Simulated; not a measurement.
# FH3HfO2Se: one molecule under many settings

How do the results and run time of FH3HfO2Se respond when the settings are drawn wide?

Computed with an electronic-structure code, Gaussian basis. Level: the settings change from run to run.

**1. The relaxed structure**

The structure was relaxed beforehand with PBE0-D4 in a triple-zeta def2 set. Hf takes a core potential in def2 sets; no spin-orbit term is included.

SMILES `[OH][Hf]([OH])([F])[SeH]`, 8 atoms, charge 0, spin multiplicity 1.

Atoms are counted from 1 here; the program's logs count them from 0.

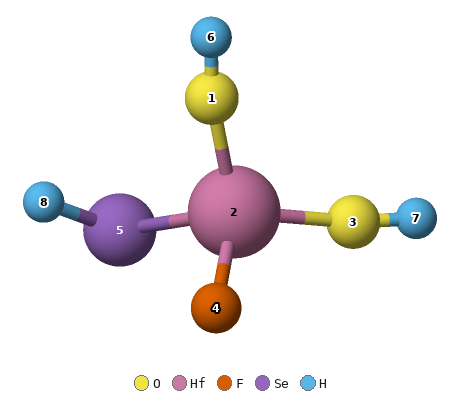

The geometry (oxygen yellow, hafnium pink, fluorine orange, selenium purple, hydrogen blue); atoms are numbered from 1 in the order of the file.

**2. PBE0-DH/ANO-RCC-VTZP**

Input file in.yaml:

```yaml
crystal:
  periodic: [false, false, false]
  atoms:
    - {symbol: O, position_ang: [-0.775261, 1.354384, 0.763006]}
    - {symbol: Hf, position_ang: [-0.049523, -0.316008, 0.199742]}
    - {symbol: O, position_ang: [1.752453, -0.608635, 0.738300]}
    - {symbol: F, position_ang: [-1.172139, -1.696583, 0.897620]}
    - {symbol: Se, position_ang: [-0.006757, -0.409842, -2.401262]}
    - {symbol: H, position_ang: [-0.965603, 2.228618, 1.086328]}
    - {symbol: H, position_ang: [2.609544, -0.637209, 1.151043]}
    - {symbol: H, position_ang: [-1.392714, 0.085266, -2.434767]}
basis:
  gaussian: {orbitals: ANO-RCC-VTZP}
hamiltonian: {xc: {name: PBE0-DH}}
output: {forces: true}
```

On the command line:

```console
$ dft run in.yaml --threads 4 --pin off --events-out ev --progress --plain --max-ram 10444MiB
```

Standard output, cut to the lines that bear on the results:

```text
Functional definition: PBE0-DH
  name "PBE0-DH"
  cite "Brémond & Adamo, J. Chem. Phys. 135, 024106 (2011) doi:10.1063/1.3604569"
  cite "Perdew, Burke & Ernzerhof, Phys. Rev. Lett. 77, 3865 (1996) doi:10.1103/PhysRevLett.77.3865"
[...]
2083 factors; integrals over basis functions are off by at most 9.5e-4 eV
[...]
mean field -483299.23190643 eV, -17760.9191805758 hartree, gradient 4.3e-6 eV, S^2 0.000000; 0 other end points of the search recorded, 0 dependent functions left out
35 core orbitals not correlated: weight in the atoms' cores, before any rotation towards them, 1.000 or more for the frozen orbitals, at most 0.000 for the correlated occupied ones
reference -483299.23194648 eV, -17760.9191820478 hartree; 32, 32 occupied and 212, 212 virtual orbitals, 2083 factors
second order -73.46191648 eV of doubles, -0.00000000 eV of singles
[...]
Total energy: -483308.41468604 eV, -17761.2566415023 hartree
Relativity: scalar
Atom 0 at    -0.775261     1.354384     0.763006 Å, force     0.202714    -0.369131    -0.099906 eV/Å
Atom 1 at    -0.049523    -0.316008     0.199742 Å, force     0.016038     0.047322     0.228969 eV/Å
Atom 2 at     1.752453    -0.608635     0.738300 Å, force    -0.417885     0.091629    -0.074487 eV/Å
Atom 3 at    -1.172139    -1.696583     0.897620 Å, force     0.392473     0.476329    -0.230526 eV/Å
Atom 4 at    -0.006757    -0.409842    -2.401262 Å, force    -0.197844     0.079732     0.371146 eV/Å
Atom 5 at    -0.965603     2.228618     1.086328 Å, force     0.076701    -0.273145    -0.099152 eV/Å
Atom 6 at     2.609544    -0.637209     1.151043 Å, force    -0.275415     0.020007    -0.121067 eV/Å
Atom 7 at    -1.392714     0.085266    -2.434767 Å, force     0.203217    -0.072743     0.025023 eV/Å
Dipole moment:     0.301969     0.505457     0.431510 e Å
```

Wall time 89 s (4 threads of Intel Xeon Platinum 8259CL at 2.50GHz, shared host); peak memory 2.1 GiB.

Largest force 0.659 eV/Å, dipole 3.51 D.

**3. B2PLYP/x2c-TZVPPall**

Set apart from the defaults: charge -1, multiplicity 2.

in.yaml: that of step 2 with these lines changed.

```diff
@@ -12,4 +12,6 @@
 basis:
-  gaussian: {orbitals: ANO-RCC-VTZP}
-hamiltonian: {xc: {name: PBE0-DH}}
+  gaussian: {orbitals: x2c-TZVPPall}
+total_charge: -1
+magnetization: {spin_polarized: true, initial_magnetization: 1}
+hamiltonian: {xc: {name: B2PLYP}}
 output: {forces: true}
```

The command is unchanged.

Standard output, cut to the lines that bear on the results:

```text
Functional definition: B2PLYP
  name "B2PLYP"
  cite "Grimme, J. Chem. Phys. 124, 034108 (2006) doi:10.1063/1.2148954"
  cite "Becke, Phys. Rev. A 38, 3098 (1988) doi:10.1103/PhysRevA.38.3098"
  cite "Lee, Yang & Parr, Phys. Rev. B 37, 785 (1988) doi:10.1103/PhysRevB.37.785"
[...]
1978 factors; integrals over basis functions are off by at most 9.2e-4 eV
[...]
mean field -483292.89455690 eV, -17760.6862872764 hartree, gradient 8.5e-6 eV, S^2 0.750573; 6 other end points of the search recorded, 0 dependent functions left out
35 core orbitals not correlated: weight in the atoms' cores, before any rotation towards them, 1.000 or more for the frozen orbitals, at most 0.000 for the correlated occupied ones
reference -483292.89474512 eV, -17760.6862941934 hartree; 33, 32 occupied and 212, 213 virtual orbitals, 1978 factors
second order -50.37310157 eV of doubles, -0.00000000 eV of singles
[...]
Total energy: -483306.49548254 eV, -17761.1861120748 hartree
Relativity: scalar
Atom 0 at    -0.775261     1.354384     0.763006 Å, force    -0.066790    -0.509112    -0.335923 eV/Å
Atom 1 at    -0.049523    -0.316008     0.199742 Å, force     0.470069     0.501429     0.483175 eV/Å
Atom 2 at     1.752453    -0.608635     0.738300 Å, force    -0.534561    -0.167982    -0.378991 eV/Å
Atom 3 at    -1.172139    -1.696583     0.897620 Å, force    -0.166642    -0.259106     0.048908 eV/Å
Atom 4 at    -0.006757    -0.409842    -2.401262 Å, force     0.159263    -0.094142    -0.253973 eV/Å
Atom 5 at    -0.965603     2.228618     1.086328 Å, force     0.030477     0.357572     0.176160 eV/Å
Atom 6 at     2.609544    -0.637209     1.151043 Å, force     0.307788     0.090612     0.251360 eV/Å
Atom 7 at    -1.392714     0.085266    -2.434767 Å, force    -0.199603     0.080729     0.009283 eV/Å
Dipole moment:    -0.135542    -0.075354    -0.392291 e Å
```

It took 2.2 min on 4 threads of Intel Xeon Platinum 8259CL at 2.50GHz, shared host; peak memory 2.2 GiB.

Largest force 0.840 eV/Å, ⟨S²⟩ 0.751.

**4. r2SCAN50/def2-SVP**

Options: D3(BJ) with three-body dispersion.

in.yaml: that of step 3 with these lines changed.

```diff
@@ -12,6 +12,3 @@
 basis:
-  gaussian: {orbitals: x2c-TZVPPall}
-total_charge: -1
-magnetization: {spin_polarized: true, initial_magnetization: 1}
-hamiltonian: {xc: {name: B2PLYP}}
-output: {forces: true}
+  gaussian: {orbitals: def2-SVP}
+hamiltonian: {xc: {name: r2SCAN50}, dispersion: d3bjatm}
```

The command is unchanged.

Standard output, cut to the lines that bear on the results:

```text
Functional definition: r2SCAN50
  name "r2SCAN50"
  cite "Bursch, Neugebauer, Ehlert & Grimme, J. Chem. Phys. 156, 134105 (2022) doi:10.1063/5.0086040"
  cite "Furness, Kaplan, Ning, Perdew & Sun, J. Phys. Chem. Lett. 11, 8208 (2020) doi:10.1021/acs.jpclett.0c02405"
  cite "Furness, Kaplan, Ning, Perdew & Sun, J. Phys. Chem. Lett. 11, 9248 (2020) doi:10.1021/acs.jpclett.0c03077"
  parent r2scan
[...]
1172 factors; integrals over basis functions are off by at most 1.1e-3 eV
[...]
mean field -73502.57347838 eV, -2701.1697534967 hartree, gradient 4.0e-5 eV, S^2 0.000000; 0 other end points of the search recorded, 0 dependent functions left out
reference -73502.57349469 eV, -2701.1697540960 hartree; 37, 37 occupied and 84, 84 virtual orbitals, 1172 factors
Total energy: -73502.63823087 eV, -2701.1721331068 hartree
```

Wall time 3.9 s (4 threads of Intel Xeon Platinum 8259CL at 2.50GHz, shared host); peak memory 0.34 GiB.

**5. r2SCANh/def2-SVP**

Set apart from the defaults: atoms shaken by 0.08 Å.

Input file in.yaml:

```yaml
crystal:
  periodic: [false, false, false]
  atoms:
    - {symbol: O, position_ang: [-0.806184, 1.392146, 0.620619]}
    - {symbol: Hf, position_ang: [-0.177237, -0.344939, 0.352984]}
    - {symbol: O, position_ang: [1.817375, -0.642709, 0.610468]}
    - {symbol: F, position_ang: [-1.198000, -1.720645, 0.753004]}
    - {symbol: Se, position_ang: [0.028545, -0.479482, -2.458446]}
    - {symbol: H, position_ang: [-0.785064, 2.265013, 1.124974]}
    - {symbol: H, position_ang: [2.644220, -0.610310, 1.194730]}
    - {symbol: H, position_ang: [-1.348308, 0.028574, -2.442117]}
basis:
  gaussian: {orbitals: def2-SVP}
hamiltonian: {xc: {name: r2SCANh}}
```

The command is unchanged.

Standard output, cut to the lines that bear on the results:

```text
Functional definition: r2SCANh
  name "r2SCANh"
  cite "Bursch, Neugebauer, Ehlert & Grimme, J. Chem. Phys. 156, 134105 (2022) doi:10.1063/5.0086040"
  cite "Furness, Kaplan, Ning, Perdew & Sun, J. Phys. Chem. Lett. 11, 8208 (2020) doi:10.1021/acs.jpclett.0c02405"
  cite "Furness, Kaplan, Ning, Perdew & Sun, J. Phys. Chem. Lett. 11, 9248 (2020) doi:10.1021/acs.jpclett.0c03077"
  parent r2scan
[...]
1168 factors; integrals over basis functions are off by at most 1.4e-3 eV
[...]
mean field -73505.17095632 eV, -2701.2652090505 hartree, gradient 4.6e-5 eV, S^2 0.000000; 0 other end points of the search recorded, 0 dependent functions left out
reference -73505.17097997 eV, -2701.2652099194 hartree; 37, 37 occupied and 84, 84 virtual orbitals, 1168 factors
Total energy: -73505.17097997 eV, -2701.2652099194 hartree
```

It took 3.6 s on 4 threads of Intel Xeon Platinum 8259CL at 2.50GHz, shared host; peak memory 0.33 GiB.

**6. r2SCANh/def2-mTZVPP**

Set apart from the defaults: atoms shaken by 0.08 Å, D3(BJ) with three-body dispersion, relativity set to scalar.

Input file in.yaml:

```yaml
crystal:
  periodic: [false, false, false]
  atoms:
    - {symbol: O, position_ang: [-0.890968, 1.251468, 0.804260]}
    - {symbol: Hf, position_ang: [-0.025130, -0.251029, 0.158076]}
    - {symbol: O, position_ang: [1.748736, -0.568244, 0.796095]}
    - {symbol: F, position_ang: [-1.124612, -1.782473, 0.999152]}
    - {symbol: Se, position_ang: [-0.038961, -0.463245, -2.233130]}
    - {symbol: H, position_ang: [-0.961002, 2.208987, 1.058971]}
    - {symbol: H, position_ang: [2.783244, -0.810179, 1.066376]}
    - {symbol: H, position_ang: [-1.402122, -0.054426, -2.468848]}
basis:
  gaussian: {orbitals: def2-mTZVPP}
hamiltonian: {xc: {name: r2SCANh}, dispersion: d3bjatm, pseudopotentials: {relativity: scalar}}
```

Launched as before.

Standard output, cut to the lines that bear on the results:

```text
Functional definition: r2SCANh
  name "r2SCANh"
  cite "Bursch, Neugebauer, Ehlert & Grimme, J. Chem. Phys. 156, 134105 (2022) doi:10.1063/5.0086040"
  cite "Furness, Kaplan, Ning, Perdew & Sun, J. Phys. Chem. Lett. 11, 8208 (2020) doi:10.1021/acs.jpclett.0c02405"
  cite "Furness, Kaplan, Ning, Perdew & Sun, J. Phys. Chem. Lett. 11, 9248 (2020) doi:10.1021/acs.jpclett.0c03077"
  parent r2scan
[...]
1331 factors; their error is unknown
[...]
mean field -74124.17125326 eV, -2724.0130503895 hartree, gradient 1.5e-5 eV, S^2 0.000000; 0 other end points of the search recorded, 0 dependent functions left out
reference -74124.17126294 eV, -2724.0130507452 hartree; 37, 37 occupied and 122, 122 virtual orbitals, 1331 factors
Total energy: -74124.22163359 eV, -2724.0149018325 hartree
Relativity: scalar
```

Run time: 4.2 s. Hardware: 4 threads of Intel Xeon Platinum 8259CL at 2.50GHz, shared host; peak memory 0.41 GiB.

**7. revPBE0/def2-mTZVPP**

Set apart from the defaults: density fitting with def2-universal-jkfit, a grid of angular degree 47.

Input file in.yaml:

```yaml
crystal:
  periodic: [false, false, false]
  atoms:
    - {symbol: O, position_ang: [-0.775261, 1.354384, 0.763006]}
    - {symbol: Hf, position_ang: [-0.049523, -0.316008, 0.199742]}
    - {symbol: O, position_ang: [1.752453, -0.608635, 0.738300]}
    - {symbol: F, position_ang: [-1.172139, -1.696583, 0.897620]}
    - {symbol: Se, position_ang: [-0.006757, -0.409842, -2.401262]}
    - {symbol: H, position_ang: [-0.965603, 2.228618, 1.086328]}
    - {symbol: H, position_ang: [2.609544, -0.637209, 1.151043]}
    - {symbol: H, position_ang: [-1.392714, 0.085266, -2.434767]}
basis:
  gaussian: {orbitals: def2-mTZVPP, fitting: {mean_field: def2-universal-jkfit}, final_grid: {core_spheres: 20, valence_spheres: 16, degree: 47}}
hamiltonian: {xc: {name: revPBE0}}
output: {forces: true}
```

Same command.

Standard output, cut to the lines that bear on the results:

```text
Functional definition: revPBE0
  name "revPBE0"
  cite "Zhang & Yang, Phys. Rev. Lett. 80, 890 (1998) doi:10.1103/PhysRevLett.80.890"
  cite "Adamo & Barone, J. Chem. Phys. 110, 6158 (1999) doi:10.1063/1.478522"
  cite "Perdew, Burke & Ernzerhof, Phys. Rev. Lett. 77, 3865 (1996) doi:10.1103/PhysRevLett.77.3865"
[...]
778 factors; integrals over basis functions are off by at most 1.6e0 eV
[...]
mean field -73518.22572609 eV, -2701.7449629906 hartree, gradient 8.1e-5 eV, S^2 0.000000; 0 other end points of the search recorded, 0 dependent functions left out
[...]
reference -73518.22576046 eV, -2701.7449642538 hartree; 37, 37 occupied and 122, 122 virtual orbitals, 778 factors
Total energy: -73518.22576046 eV, -2701.7449642538 hartree
Atom 0 at    -0.775261     1.354384     0.763006 Å, force    -0.201954     0.245313     0.084863 eV/Å
Atom 1 at    -0.049523    -0.316008     0.199742 Å, force     0.018301    -0.035571    -0.128554 eV/Å
Atom 2 at     1.752453    -0.608635     0.738300 Å, force     0.301263    -0.106254     0.044081 eV/Å
Atom 3 at    -1.172139    -1.696583     0.897620 Å, force    -0.150071    -0.177096     0.103646 eV/Å
Atom 4 at    -0.006757    -0.409842    -2.401262 Å, force    -0.031503     0.007363    -0.134581 eV/Å
Atom 5 at    -0.965603     2.228618     1.086328 Å, force     0.047748     0.034107     0.020257 eV/Å
Atom 6 at     2.609544    -0.637209     1.151043 Å, force     0.010323     0.037473     0.049716 eV/Å
Atom 7 at    -1.392714     0.085266    -2.434767 Å, force     0.005892    -0.005335    -0.039428 eV/Å
Dipole moment:     0.264466     0.502817     0.482820 e Å
```

Wall time 3.3 s (4 threads of Intel Xeon Platinum 8259CL at 2.50GHz, shared host); peak memory 0.39 GiB.

Largest force 0.329 eV/Å, dipole 3.58 D.

**8. wB97X/def2-SVPD**

This run has charge +1, multiplicity 2, density fitting with def2-universal-jkfit, relativity set to scalar.

in.yaml: that of step 7 with these lines changed.

```diff
@@ -12,4 +12,5 @@
 basis:
-  gaussian: {orbitals: def2-mTZVPP, fitting: {mean_field: def2-universal-jkfit}, final_grid: {core_spheres: 20, valence_spheres: 16, degree: 47}}
-hamiltonian: {xc: {name: revPBE0}}
-output: {forces: true}
+  gaussian: {orbitals: def2-SVPD, fitting: {mean_field: def2-universal-jkfit}}
+total_charge: 1
+magnetization: {spin_polarized: true, initial_magnetization: 1}
+hamiltonian: {xc: {name: wB97X}, pseudopotentials: {relativity: scalar}}
```

The command is unchanged.

Standard output, cut to the lines that bear on the results:

```text
Functional definition: wB97X
  name "wB97X"
  cite "Chai & Head-Gordon, J. Chem. Phys. 128, 084106 (2008) doi:10.1063/1.2834918"
  cite "Becke, J. Chem. Phys. 107, 8554 (1997) doi:10.1063/1.475007"
[...]
  # The coefficients of nought are those of the uniform gas.
[...]
      + exact_x_lr(omega)
[...]
      + integral(e_c_pw_opposite_spin*poly(b97_u_opposite, 1, cos1, cos2, cos3, cos4))
778 factors; integrals over basis functions are off by at most 3.1e-1 eV
778 factors; integrals over basis functions are off by at most 3.8e-4 eV
[...]
mean field -74103.26104479 eV, -2723.2446144016 hartree, gradient 5.2e-5 eV, S^2 0.752681; 2 other end points of the search recorded, 0 dependent functions left out
reference -74103.26098050 eV, -2723.2446120389 hartree; 37, 36 occupied and 132, 133 virtual orbitals, 778 factors
Total energy: -74103.26098050 eV, -2723.2446120389 hartree
Relativity: scalar
```

It took 16 s on 4 threads of Intel Xeon Platinum 8259CL at 2.50GHz, shared host; peak memory 1 GiB.

⟨S²⟩ 0.753.

**9. wB97X/def2-SVPD**

in.yaml: that of step 8 with these lines changed.

```diff
@@ -12,5 +12,3 @@
 basis:
-  gaussian: {orbitals: def2-SVPD, fitting: {mean_field: def2-universal-jkfit}}
-total_charge: 1
-magnetization: {spin_polarized: true, initial_magnetization: 1}
-hamiltonian: {xc: {name: wB97X}, pseudopotentials: {relativity: scalar}}
+  gaussian: {orbitals: def2-SVPD}
+hamiltonian: {xc: {name: wB97X}}
```

Same command.

Standard output, cut to the lines that bear on the results:

```text
Functional definition: wB97X
  name "wB97X"
  cite "Chai & Head-Gordon, J. Chem. Phys. 128, 084106 (2008) doi:10.1063/1.2834918"
  cite "Becke, J. Chem. Phys. 107, 8554 (1997) doi:10.1063/1.475007"
[...]
  # The coefficients of nought are those of the uniform gas.
[...]
      + exact_x_lr(omega)
[...]
      + integral(e_c_pw_opposite_spin*poly(b97_u_opposite, 1, cos1, cos2, cos3, cos4))
1532 factors; their error is unknown
488 factors; integrals over basis functions are off by at most 1.9e-5 eV
[...]
mean field -73510.66136496 eV, -2701.4669778462 hartree, gradient 4.0e-5 eV, S^2 0.000000; 0 other end points of the search recorded, 0 dependent functions left out
reference -73510.66130984 eV, -2701.4669758207 hartree; 37, 37 occupied and 132, 132 virtual orbitals, 1532 factors
Total energy: -73510.66130984 eV, -2701.4669758207 hartree
```

It took 7 s on 4 threads of Intel Xeon Platinum 8259CL at 2.50GHz, shared host; peak memory 0.58 GiB.

**10. RPA/def2-mTZVP**

Options: atoms shaken by 0.08 Å, the search for lower states set to off.

Input file in.yaml:

```yaml
crystal:
  periodic: [false, false, false]
  atoms:
    - {symbol: O, position_ang: [-0.813615, 1.463873, 0.675570]}
    - {symbol: Hf, position_ang: [-0.046559, -0.299209, 0.207600]}
    - {symbol: O, position_ang: [1.905802, -0.663613, 0.690076]}
    - {symbol: F, position_ang: [-1.170549, -1.612786, 0.876497]}
    - {symbol: Se, position_ang: [-0.096771, -0.309519, -2.346842]}
    - {symbol: H, position_ang: [-0.793599, 2.340190, 1.037737]}
    - {symbol: H, position_ang: [2.623254, -0.692977, 1.056376]}
    - {symbol: H, position_ang: [-1.356682, 0.100334, -2.288898]}
basis:
  gaussian: {orbitals: def2-mTZVP}
hamiltonian: {xc: {name: PBE}}
correlation: {method: rpa}
scf: {lower_state_search: off}
```

Same command.

Standard output, cut to the lines that bear on the results:

```text
Functional definition: PBE
  name "PBE"
  cite "Perdew, Burke & Ernzerhof, Phys. Rev. Lett. 77, 3865 (1996) doi:10.1103/PhysRevLett.77.3865"
  parent pbe
[...]
1406 factors; integrals over basis functions are off by at most 9.9e-4 eV
[...]
mean field -73508.01152891 eV, -2701.3695981676 hartree, gradient 8.1e-6 eV, S^2 0.000000; 0 other end points of the search recorded, 0 dependent functions left out
12 core orbitals not correlated: weight in the atoms' cores, before any rotation towards them, 1.000 or more for the frozen orbitals, at most 0.000 for the correlated occupied ones
reference -73428.20054852 eV, -2698.4365987360 hartree; 25, 25 occupied and 111, 111 virtual orbitals, 1406 factors
Total energy: -73470.80430104 eV, -2700.0022577633 hartree
Checks for a lower state left out: stability, starts, cluster_reference, orbital_swaps, neighbouring_geometries, increment
```

Run time: 3.1 s. Hardware: 4 threads of Intel Xeon Platinum 8259CL at 2.50GHz, shared host; peak memory 0.41 GiB.

**11. All runs side by side**

```
               level  charge  multiplicity  geometry  functions  energy (eV)     time
PBE0-DH/ANO-RCC-VTZP       0             1   relaxed        279  -483308.415     89 s
 B2PLYP/x2c-TZVPPall      -1             2   relaxed        280  -483306.495  2.2 min
   r2SCAN50/def2-SVP       0             1   relaxed        121   -73502.638    3.9 s
    r2SCANh/def2-SVP       0             1    shaken        121   -73505.171    3.6 s
 r2SCANh/def2-mTZVPP       0             1    shaken        159   -74124.222    4.2 s
 revPBE0/def2-mTZVPP       0             1   relaxed        159   -73518.226    3.3 s
     wB97X/def2-SVPD       1             2   relaxed        169   -74103.261     16 s
     wB97X/def2-SVPD       0             1   relaxed        169   -73510.661      7 s
      RPA/def2-mTZVP       0             1    shaken        148   -73470.804    3.1 s
```

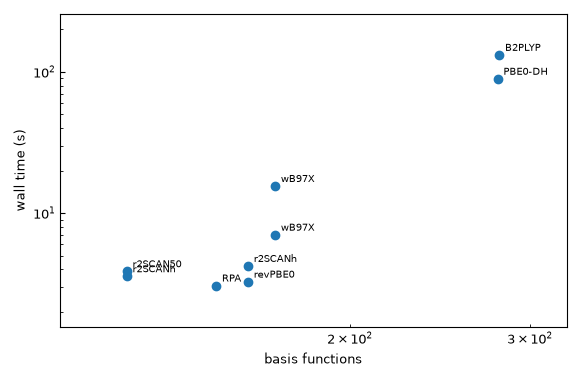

Wall time against the number of basis functions (shared host).

**12. Results**

| quantity | value |
| --- | --- |
| runs | 9 |
| quickest | RPA/def2-mTZVP, 3.1 s |
| slowest | B2PLYP/x2c-TZVPPall, 2.2 min |
| spread of total energies, same state and geometry | 409805.8 eV |
| dipole, same state and geometry | 3.51 to 3.58 D |

In words: Run time spans a factor of 43, from RPA/def2-mTZVP to B2PLYP/x2c-TZVPPall. The jobs differ in tasks and options as well as level. The totals spread over 409806 eV; they can't be compared across methods or bases. Some of these runs are scalar-relativistic and others not, which shifts the totals of all-electron atoms past neon by several eV an atom and more; core potentials, where a basis has them, take the core out of the total altogether. At the PBE0-D4/def2-TZVP geometry and in the same state, the sound runs without point charges leave forces up to 0.66 eV/Å (PBE0-DH/ANO-RCC-VTZP).
